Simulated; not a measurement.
# TiHO (quartet): PBE, BLYP, r2SCAN, PBE0, B3LYP over vertical spin and charge gaps and displaced geometries, def2-SVP

Aim: run TiHO (quartet) with these functionals over vertical spin and charge gaps and displaced geometries, and hold them against the top wave-function level at the same points.

Program: an electronic-structure code, Gaussian basis. Level of theory: def2-SVP, all electrons in the functionals. These are calculated values, not measurements.

Plan: PBE, BLYP, r2SCAN, PBE0, B3LYP, at charge 0, quartet; charge 0, doublet; charge 0, sextet; charge 1, triplet; charge 1, quintet; displaced geometry v1; displaced geometry v2 (not every functional at every point).

32 further runs of the same task are left out: 11 for a known fault of the program, 8 that didn't finish, 13 set aside as unsound or not needed. Runs told in other sessions of the task aren't counted.

## 1. The system

The geometry is a PBE0/def2-TZVP stationary point (not a proven minimum).

3 atoms, charge 0, spin multiplicity 4.

Atoms are counted from 1 here; the program's logs count them from 0.

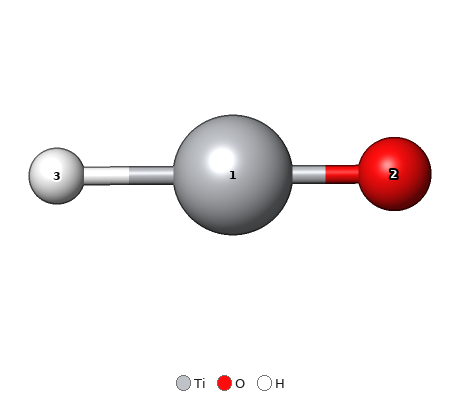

The structure; titanium light grey, oxygen red, hydrogen white; atoms are numbered from 1 in the order of the file.

Coordinates:

| atom | x (Å) | y (Å) | z (Å) |
| --- | --- | --- | --- |
| Ti1 | 0.0000 | 0.0000 | -0.0502 |
| O2 | 0.0000 | 0.0000 | -1.7517 |
| H3 | 0.0000 | 0.0000 | 1.8020 |

No dispersion term is added. B3LYP takes the VWN-RPA correlation.

The geometry shown and the zero of energy belong to the point charge 0, quartet. The yardstick, UCCSD(T), and other wave-function levels (R restricted, U unrestricted, valence and pair active spaces) come from earlier runs.

## 2. PBE, charge 0, quartet

Input file in.yaml:

```yaml
crystal:
  periodic: [false, false, false]
  atoms:
    - {symbol: Ti, position_ang: [0.000000, 0.000000, -0.050233]}
    - {symbol: O, position_ang: [0.000000, 0.000000, -1.751733]}
    - {symbol: H, position_ang: [0.000000, 0.000000, 1.801967]}
basis:
  gaussian: {orbitals: def2-SVP}
magnetization: {spin_polarized: true, initial_magnetization: 3}
hamiltonian: {xc: {name: PBE}}
output: {orbitals: {seedname: orbitals}}
```

Run with:

```sh
$ dft run in.yaml --threads 1 --pin off --events-out ev --progress --plain --max-ram 2393MiB
```

Output (excerpt; [...] marks lines left out):

```text
Functional definition: PBE
  name "PBE"
  cite "Perdew, Burke & Ernzerhof, Phys. Rev. Lett. 77, 3865 (1996) doi:10.1103/PhysRevLett.77.3865"
  parent pbe
[...]
581 factors; their error is unknown
[...]
mean field -25162.32604089 eV, -924.6984263657 hartree, gradient 1.0e-5 eV, S^2 3.755005; 13 other end points of the search recorded, 0 dependent functions left out
reference -25162.32610886 eV, -924.6984288635 hartree; 17, 14 occupied and 33, 36 virtual orbitals, 581 factors
Total energy: -25162.32610886 eV, -924.6984288635 hartree
```

Wall time 18 s (1 thread of Arm Neoverse V1, shared host).

From the report: ⟨S²⟩ of the determinant 3.755 (pure quartet: 3.75).

## 3. PBE, charge 0, doublet

in.yaml, as its differences from that of step 2:

```diff
@@ -8,3 +8,3 @@
   gaussian: {orbitals: def2-SVP}
-magnetization: {spin_polarized: true, initial_magnetization: 3}
+magnetization: {spin_polarized: true, initial_magnetization: 1}
 hamiltonian: {xc: {name: PBE}}
```

The command is unchanged.

Output (excerpt; [...] marks lines left out):

```text
Functional definition: PBE
  name "PBE"
  cite "Perdew, Burke & Ernzerhof, Phys. Rev. Lett. 77, 3865 (1996) doi:10.1103/PhysRevLett.77.3865"
  parent pbe
[...]
581 factors; their error is unknown
[...]
mean field -25164.48049728 eV, -924.7776011775 hartree, gradient 8.1e-6 eV, S^2 0.769898; 9 other end points of the search recorded, 0 dependent functions left out
reference -25164.48055908 eV, -924.7776034486 hartree; 16, 15 occupied and 34, 35 virtual orbitals, 581 factors
Total energy: -25164.48055908 eV, -924.7776034486 hartree
```

It took 8.5 s on 1 thread of Arm Neoverse V1, shared host.

From the report: ⟨S²⟩ of the determinant 0.770 (pure doublet: 0.75).

From charge 0, quartet: -2.154 eV.

## 4. PBE, charge 0, sextet

in.yaml, as its differences from that of step 3:

```diff
@@ -8,3 +8,3 @@
   gaussian: {orbitals: def2-SVP}
-magnetization: {spin_polarized: true, initial_magnetization: 1}
+magnetization: {spin_polarized: true, initial_magnetization: 5}
 hamiltonian: {xc: {name: PBE}}
```

Same command.

Output (excerpt; [...] marks lines left out):

```text
Functional definition: PBE
  name "PBE"
  cite "Perdew, Burke & Ernzerhof, Phys. Rev. Lett. 77, 3865 (1996) doi:10.1103/PhysRevLett.77.3865"
  parent pbe
[...]
581 factors; their error is unknown
[...]
mean field -25157.87894966 eV, -924.5349987773 hartree, gradient 9.6e-6 eV, S^2 8.752302; 20 other end points of the search recorded, 0 dependent functions left out
reference -25157.87901031 eV, -924.5350010062 hartree; 18, 13 occupied and 32, 37 virtual orbitals, 581 factors
Total energy: -25157.87901031 eV, -924.5350010062 hartree
```

Run time: 63 s. Hardware: 1 thread of Arm Neoverse V1, shared host.

From the report: ⟨S²⟩ of the determinant 8.752 (pure sextet: 8.75).

From charge 0, quartet: +4.447 eV.

## 5. PBE, charge 1, triplet

in.yaml, as its differences from that of step 4:

```diff
@@ -8,3 +8,4 @@
   gaussian: {orbitals: def2-SVP}
-magnetization: {spin_polarized: true, initial_magnetization: 5}
+total_charge: 1
+magnetization: {spin_polarized: true, initial_magnetization: 2}
 hamiltonian: {xc: {name: PBE}}
```

The command is unchanged.

Output (excerpt; [...] marks lines left out):

```text
Functional definition: PBE
  name "PBE"
  cite "Perdew, Burke & Ernzerhof, Phys. Rev. Lett. 77, 3865 (1996) doi:10.1103/PhysRevLett.77.3865"
  parent pbe
[...]
581 factors; their error is unknown
[...]
mean field -25155.54886074 eV, -924.4493695888 hartree, gradient 1.6e-5 eV, S^2 2.007584; 11 other end points of the search recorded, 0 dependent functions left out
reference -25155.54896561 eV, -924.4493734428 hartree; 16, 14 occupied and 34, 36 virtual orbitals, 581 factors
Total energy: -25155.54896561 eV, -924.4493734428 hartree
```

Wall time 17 s (1 thread of Arm Neoverse V1, shared host).

From the report: ⟨S²⟩ of the determinant 2.008 (pure triplet: 2.00).

From charge 0, quartet: +6.777 eV.

## 6. PBE, charge 1, quintet

in.yaml, as its differences from that of step 5:

```diff
@@ -9,3 +9,3 @@
 total_charge: 1
-magnetization: {spin_polarized: true, initial_magnetization: 2}
+magnetization: {spin_polarized: true, initial_magnetization: 4}
 hamiltonian: {xc: {name: PBE}}
```

Launched as before.

Output (excerpt; [...] marks lines left out):

```text
Functional definition: PBE
  name "PBE"
  cite "Perdew, Burke & Ernzerhof, Phys. Rev. Lett. 77, 3865 (1996) doi:10.1103/PhysRevLett.77.3865"
  parent pbe
[...]
581 factors; their error is unknown
[...]
mean field -25151.75228308 eV, -924.3098479333 hartree, gradient 9.1e-6 eV, S^2 6.002385; 15 other end points of the search recorded, 0 dependent functions left out
reference -25151.75236123 eV, -924.3098508050 hartree; 17, 13 occupied and 33, 37 virtual orbitals, 581 factors
Total energy: -25151.75236123 eV, -924.3098508050 hartree
```

Run time: 34 s. Hardware: 1 thread of Arm Neoverse V1, shared host.

From the report: ⟨S²⟩ of the determinant 6.002 (pure quintet: 6.00).

From charge 0, quartet: +10.574 eV.

## 7. PBE, displaced geometry v1

Input file in.yaml:

```yaml
crystal:
  periodic: [false, false, false]
  atoms:
    - {symbol: Ti, position_ang: [-0.015433, -0.009008, -0.028594]}
    - {symbol: O, position_ang: [-0.016266, -0.025151, -1.741247]}
    - {symbol: H, position_ang: [0.031698, 0.034159, 1.769840]}
basis:
  gaussian: {orbitals: def2-SVP}
magnetization: {spin_polarized: true, initial_magnetization: 3}
hamiltonian: {xc: {name: PBE}}
output: {orbitals: {seedname: orbitals}}
```

Launched as before.

Output (excerpt; [...] marks lines left out):

```text
Functional definition: PBE
  name "PBE"
  cite "Perdew, Burke & Ernzerhof, Phys. Rev. Lett. 77, 3865 (1996) doi:10.1103/PhysRevLett.77.3865"
  parent pbe
[...]
581 factors; their error is unknown
[...]
mean field -25162.29038354 eV, -924.6971159822 hartree, gradient 5.8e-6 eV, S^2 3.754665; 8 other end points of the search recorded, 0 dependent functions left out
reference -25162.29045146 eV, -924.6971184782 hartree; 17, 14 occupied and 33, 36 virtual orbitals, 581 factors
Total energy: -25162.29045146 eV, -924.6971184782 hartree
```

It took 25 s on 1 thread of Arm Neoverse V1, shared host.

From the report: ⟨S²⟩ of the determinant 3.755 (pure quartet: 3.75).

From charge 0, quartet: +0.036 eV.

## 8. PBE, displaced geometry v2

Input file in.yaml:

```yaml
crystal:
  periodic: [false, false, false]
  atoms:
    - {symbol: Ti, position_ang: [0.084376, 0.005225, -0.055236]}
    - {symbol: O, position_ang: [-0.080498, 0.013599, -1.745142]}
    - {symbol: H, position_ang: [-0.003878, -0.018825, 1.800378]}
basis:
  gaussian: {orbitals: def2-SVP}
magnetization: {spin_polarized: true, initial_magnetization: 3}
hamiltonian: {xc: {name: PBE}}
output: {orbitals: {seedname: orbitals}}
```

Same command.

Output (excerpt; [...] marks lines left out):

```text
Functional definition: PBE
  name "PBE"
  cite "Perdew, Burke & Ernzerhof, Phys. Rev. Lett. 77, 3865 (1996) doi:10.1103/PhysRevLett.77.3865"
  parent pbe
[...]
581 factors; their error is unknown
[...]
mean field -25162.33323807 eV, -924.6986908569 hartree, gradient 1.4e-6 eV, S^2 3.754990; 13 other end points of the search recorded, 0 dependent functions left out
reference -25162.33330598 eV, -924.6986933527 hartree; 17, 14 occupied and 33, 36 virtual orbitals, 581 factors
Total energy: -25162.33330598 eV, -924.6986933527 hartree
```

It took 30 s on 1 thread of Arm Neoverse V1, shared host.

From the report: ⟨S²⟩ of the determinant 3.755 (pure quartet: 3.75).

From charge 0, quartet: -0.007 eV.

## 9. BLYP, charge 0, quartet

Input file in.yaml:

```yaml
crystal:
  periodic: [false, false, false]
  atoms:
    - {symbol: Ti, position_ang: [0.000000, 0.000000, -0.050233]}
    - {symbol: O, position_ang: [0.000000, 0.000000, -1.751733]}
    - {symbol: H, position_ang: [0.000000, 0.000000, 1.801967]}
basis:
  gaussian: {orbitals: def2-SVP}
magnetization: {spin_polarized: true, initial_magnetization: 3}
hamiltonian: {xc: {name: BLYP}}
```

The command is unchanged.

Output (excerpt; [...] marks lines left out):

```text
Functional definition: BLYP
  name "BLYP"
  cite "Becke, Phys. Rev. A 38, 3098 (1988) doi:10.1103/PhysRevA.38.3098"
  cite "Lee, Yang & Parr, Phys. Rev. B 37, 785 (1988) doi:10.1103/PhysRevB.37.785"
[...]
581 factors; their error is unknown
[...]
mean field -25171.15307771 eV, -925.0228139856 hartree, gradient 1.8e-5 eV, S^2 3.753928; 10 other end points of the search recorded, 0 dependent functions left out
reference -25171.15339638 eV, -925.0228256962 hartree; 17, 14 occupied and 33, 36 virtual orbitals, 581 factors
Total energy: -25171.15339638 eV, -925.0228256962 hartree
```

Wall time 18 s (1 thread of Arm Neoverse V1, shared host).

From the report: ⟨S²⟩ of the determinant 3.754 (pure quartet: 3.75).

## 10. BLYP, charge 0, doublet

in.yaml, as its differences from that of step 9:

```diff
@@ -8,3 +8,3 @@
   gaussian: {orbitals: def2-SVP}
-magnetization: {spin_polarized: true, initial_magnetization: 3}
+magnetization: {spin_polarized: true, initial_magnetization: 1}
 hamiltonian: {xc: {name: BLYP}}
```

The command is unchanged.

Output (excerpt; [...] marks lines left out):

```text
Functional definition: BLYP
  name "BLYP"
  cite "Becke, Phys. Rev. A 38, 3098 (1988) doi:10.1103/PhysRevA.38.3098"
  cite "Lee, Yang & Parr, Phys. Rev. B 37, 785 (1988) doi:10.1103/PhysRevB.37.785"
[...]
581 factors; their error is unknown
[...]
mean field -25173.28836411 eV, -925.1012843132 hartree, gradient 1.9e-5 eV, S^2 0.765087; 3 other end points of the search recorded, 0 dependent functions left out
reference -25173.28867916 eV, -925.1012958912 hartree; 16, 15 occupied and 34, 35 virtual orbitals, 581 factors
Total energy: -25173.28867916 eV, -925.1012958912 hartree
```

Run time: 7 s. Hardware: 1 thread of Arm Neoverse V1, shared host.

From the report: ⟨S²⟩ of the determinant 0.765 (pure doublet: 0.75).

From charge 0, quartet: -2.135 eV.

## 11. r2SCAN, charge 0, quartet

in.yaml, as its differences from that of step 10:

```diff
@@ -8,3 +8,3 @@
   gaussian: {orbitals: def2-SVP}
-magnetization: {spin_polarized: true, initial_magnetization: 1}
-hamiltonian: {xc: {name: BLYP}}
+magnetization: {spin_polarized: true, initial_magnetization: 3}
+hamiltonian: {xc: {name: r2SCAN}}
```

The command is unchanged.

Output (excerpt; [...] marks lines left out):

```text
Functional definition: r2SCAN
  name "r2SCAN"
  cite "Furness, Kaplan, Ning, Perdew & Sun, J. Phys. Chem. Lett. 11, 8208 (2020) doi:10.1021/acs.jpclett.0c02405"
  cite "Furness, Kaplan, Ning, Perdew & Sun, J. Phys. Chem. Lett. 11, 9248 (2020) doi:10.1021/acs.jpclett.0c03077"
  parent r2scan
[...]
581 factors; their error is unknown
[...]
mean field -25168.65763007 eV, -924.9311079764 hartree, gradient 1.1e-5 eV, S^2 3.758866; 12 other end points of the search recorded, 0 dependent functions left out
reference -25168.65765956 eV, -924.9311090599 hartree; 17, 14 occupied and 33, 36 virtual orbitals, 581 factors
Total energy: -25168.65765956 eV, -924.9311090599 hartree
```

Wall time 34 s (1 thread of Arm Neoverse V1, shared host).

From the report: ⟨S²⟩ of the determinant 3.759 (pure quartet: 3.75).

## 12. r2SCAN, charge 0, doublet

in.yaml, as its differences from that of step 11:

```diff
@@ -8,3 +8,4 @@
   gaussian: {orbitals: def2-SVP}
-magnetization: {spin_polarized: true, initial_magnetization: 3}
+magnetization: {spin_polarized: true, initial_magnetization: 1}
 hamiltonian: {xc: {name: r2SCAN}}
+output: {forces: true}
```

Same command.

Output:

```text
Functional definition: r2SCAN
  name "r2SCAN"
  cite "Furness, Kaplan, Ning, Perdew & Sun, J. Phys. Chem. Lett. 11, 8208 (2020) doi:10.1021/acs.jpclett.0c02405"
  cite "Furness, Kaplan, Ning, Perdew & Sun, J. Phys. Chem. Lett. 11, 9248 (2020) doi:10.1021/acs.jpclett.0c03077"
  parent r2scan
  parameter k0 = 0.174
  parameter k1 = 0.065
  parameter a1 = 4.9479
  exchange = r2scan_x(k0 = k0, k1 = k1, a1 = a1)
  correlation = r2scan_c
581 factors; their error is unknown
mean field evaluation 1: about -25161.3292 eV, gradient 4.8e1 eV
mean field evaluation 2: about -24874.5873 eV, gradient 2.0e2 eV
mean field evaluation 4: about -25170.2051 eV, gradient 1.2e1 eV
mean field evaluation 8: about -25170.7826 eV, gradient 1.7e-1 eV
mean field evaluation 16: about -25170.7644 eV, gradient 7.5e-4 eV
mean field evaluation 32: about -25168.2706 eV, gradient 1.3e1 eV
mean field -25170.76438448 eV, -925.0085297729 hartree, gradient 5.1e-5 eV, S^2 0.786219; 1 other end points of the search recorded, 0 dependent functions left out
the calculation of the forces begins
reference -25170.76442323 eV, -925.0085311967 hartree; 16, 15 occupied and 34, 35 virtual orbitals, 581 factors
Total energy: -25170.76442323 eV, -925.0085311967 hartree
Atom 0 at     0.000000     0.000000    -0.050233 Å, force    -0.000000     0.000000    -3.844418 eV/Å
Atom 1 at     0.000000     0.000000    -1.751733 Å, force     0.000000    -0.000000     3.344292 eV/Å
Atom 2 at     0.000000     0.000000     1.801967 Å, force     0.000000     0.000000     0.500126 eV/Å
Dipole moment:     0.000000     0.000000     0.056220 e Å
```

It took 12 s on 1 thread of Arm Neoverse V1, shared host.

From the report: ⟨S²⟩ of the determinant 0.786 (pure doublet: 0.75).

From charge 0, quartet: -2.107 eV.

## 13. r2SCAN, charge 0, sextet

in.yaml, as its differences from that of step 12:

```diff
@@ -8,3 +8,3 @@
   gaussian: {orbitals: def2-SVP}
-magnetization: {spin_polarized: true, initial_magnetization: 1}
+magnetization: {spin_polarized: true, initial_magnetization: 5}
 hamiltonian: {xc: {name: r2SCAN}}
```

The command is unchanged.

Output:

```text
Functional definition: r2SCAN
  name "r2SCAN"
  cite "Furness, Kaplan, Ning, Perdew & Sun, J. Phys. Chem. Lett. 11, 8208 (2020) doi:10.1021/acs.jpclett.0c02405"
  cite "Furness, Kaplan, Ning, Perdew & Sun, J. Phys. Chem. Lett. 11, 9248 (2020) doi:10.1021/acs.jpclett.0c03077"
  parent r2scan
  parameter k0 = 0.174
  parameter k1 = 0.065
  parameter a1 = 4.9479
  exchange = r2scan_x(k0 = k0, k1 = k1, a1 = a1)
  correlation = r2scan_c
581 factors; their error is unknown
mean field evaluation 1: about -25155.1594 eV, gradient 3.4e1 eV
mean field evaluation 2: about -25128.9407 eV, gradient 5.9e1 eV
mean field evaluation 4: about -25161.7122 eV, gradient 2.4e1 eV
mean field evaluation 8: about -25164.2885 eV, gradient 5.8e-2 eV
mean field evaluation 16: about -25164.2709 eV, gradient 5.3e-5 eV
mean field evaluation 32: about -25164.5969 eV, gradient 1.4e-3 eV
mean field evaluation 64: about -25164.1702 eV, gradient 8.0e0 eV
mean field evaluation 96: about -25163.5284 eV, gradient 7.5e-6 eV
mean field evaluation 128: about -25163.5479 eV, gradient 5.5e-2 eV
mean field evaluation 160: about -25164.5962 eV, gradient 4.6e-1 eV
mean field evaluation 192: about -25164.3522 eV, gradient 7.0e-1 eV
mean field evaluation 224: about -25164.4467 eV, gradient 2.8e0 eV
mean field -25164.59694720 eV, -924.7818806331 hartree, gradient 2.2e-9 eV, S^2 8.754096; 23 other end points of the search recorded, 0 dependent functions left out
the calculation of the forces begins
reference -25164.59698581 eV, -924.7818820520 hartree; 18, 13 occupied and 32, 37 virtual orbitals, 581 factors
WARN: the results are in doubt because the forces break the atoms' symmetry
Total energy: -25164.59698581 eV, -924.7818820520 hartree
Atom 0 at     0.000000     0.000000    -0.050233 Å, force    -0.001808     0.000101     5.822824 eV/Å
Atom 1 at     0.000000     0.000000    -1.751733 Å, force     0.000941    -0.000060    -6.837350 eV/Å
Atom 2 at     0.000000     0.000000     1.801967 Å, force     0.000867    -0.000041     1.014527 eV/Å
Dipole moment:     0.001154    -0.000334     0.535825 e Å
In doubt: the forces break the atoms' symmetry
```

Run time: 2 min. Hardware: 1 thread of Arm Neoverse V1, shared host.

From the report: ⟨S²⟩ of the determinant 8.754 (pure sextet: 8.75). The program marks this result as in doubt; its last lines say why.

From charge 0, quartet: +4.061 eV.

(Part 1 of 3 ends here.)
